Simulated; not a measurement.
# Formation energy of Cu_Zr in ZrO₂

Cu on a Zr site (Cu_Zr) in ZrO₂ (P2₁/c), in a supercell of 96 atoms. The energies are r²SCAN results of an electronic-structure code. Formation energies are given with chemical potentials of the pure elements. For Zr that is the Zr-rich limit. Other conditions shift all charge states alike, by an amount that depends on the compounds of Cu too. The solid line is the lowest formation energy, dotted lines continue each charge state, and the slope is the charge.

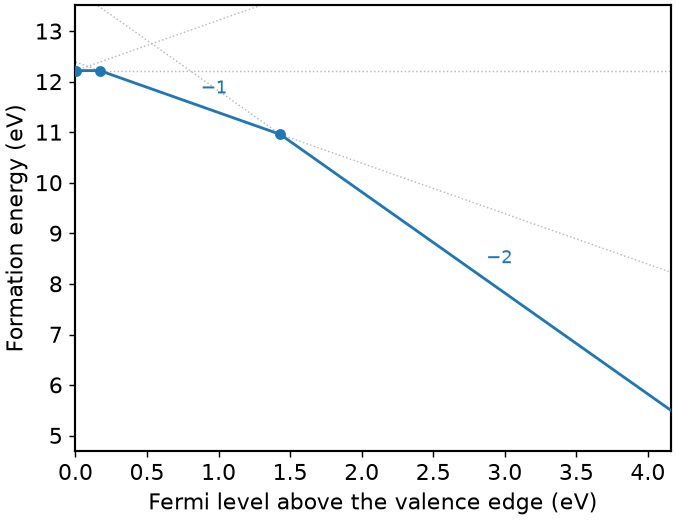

**Which charge state is the lowest with the Fermi level 3.3 eV above the valence edge, and what does the defect cost there?** −2, at 7.22 eV.

**Where is the level ε(0/−1)?** 0.17 eV above the valence edge, which is 3.99 eV below the conduction edge.

**Does it act as a donor or an acceptor when the Fermi level is in the middle of the gap?** As an acceptor: it is negatively charged.

Levels within about 0.2 eV of a band edge can't be told from shallow ones in a cell of 96 atoms. Charge states from +1 to −2 were run. The corrections for finite cell size reach 0.57 eV. The gap is 4.16 eV in r²SCAN, as a rule still less than the measured one. Cu is taken from the pure element. If one of its compounds is more stable under these conditions, the defect costs more, by the same amount in every charge state.

Unless a measurement is named, the values are calculated.

Measured cost of this study's runs, whether or not they are used above, on shared hosts:

| run | level | formula | atoms | charge | k-mesh | cutoff | hardware | runs | wall time |
| --- | --- | --- | --- | --- | --- | --- | --- | --- | --- |
| relaxation of atoms | r2SCAN, spin-polarised | Zr31CuO64 | 96 | -2 to +1 | 1×1×1 | 500 eV | 1 × NVIDIA H100 80GB HBM3 with 5 threads of AMD EPYC 7R13 (Zen 3) | 6 | 21 to 52 s each |
| relaxation of atoms | r2SCAN | Zr31CuO64 | 96 | -1 to +1 | 1×1×1 | 500 eV | 1 × NVIDIA H100 80GB HBM3 with 5 threads of AMD EPYC 7R13 (Zen 3) | 2 | 22 to 35 s each |
| relaxation of atoms and bands | r2SCAN | ZrO2 | 12 | 0 | 2×2×2 | 500 eV | 5 threads of AMD EPYC 7R13 (Zen 3) | 1 | 33 s |
| SCF and fields at the nuclei, from a saved state | r2SCAN, spin-polarised | Zr31CuO64 | 96 | -2 to +1 | 2×2×2 | 500 eV | 1 × NVIDIA H100 80GB HBM3 with 5 threads of AMD EPYC 7R13 (Zen 3) | 6 | 32 to 36 s each |
| SCF, from a saved state | r2SCAN, spin-polarised | Zr31CuO64 | 96 | 0 | 2×2×2 | 500 eV | 1 × NVIDIA H100 80GB HBM3 with 5 threads of AMD EPYC 7R13 (Zen 3) | 6 | 11 to 16 s each |
| SCF, from a saved state | r2SCAN | Zr31CuO64 | 96 | -1 to +1 | 2×2×2 | 500 eV | 1 × NVIDIA H100 80GB HBM3 with 5 threads of AMD EPYC 7R13 (Zen 3) | 2 | 12 to 14 s each |
| SCF and bands | r2SCAN | ZrO2 | 12 | 0 | 4×4×4 | 500 eV | 5 threads of AMD EPYC 7R13 (Zen 3) | 1 | 22 s |
| place-levels (post-processing) | r2SCAN | Zr31CuO64 | 96 | 0 | – | – | 5 threads of AMD EPYC 7R13 (Zen 3) | 1 | 0.89 s |

Each time is that of one step. Some steps read the files of earlier runs, which need not all be listed here.
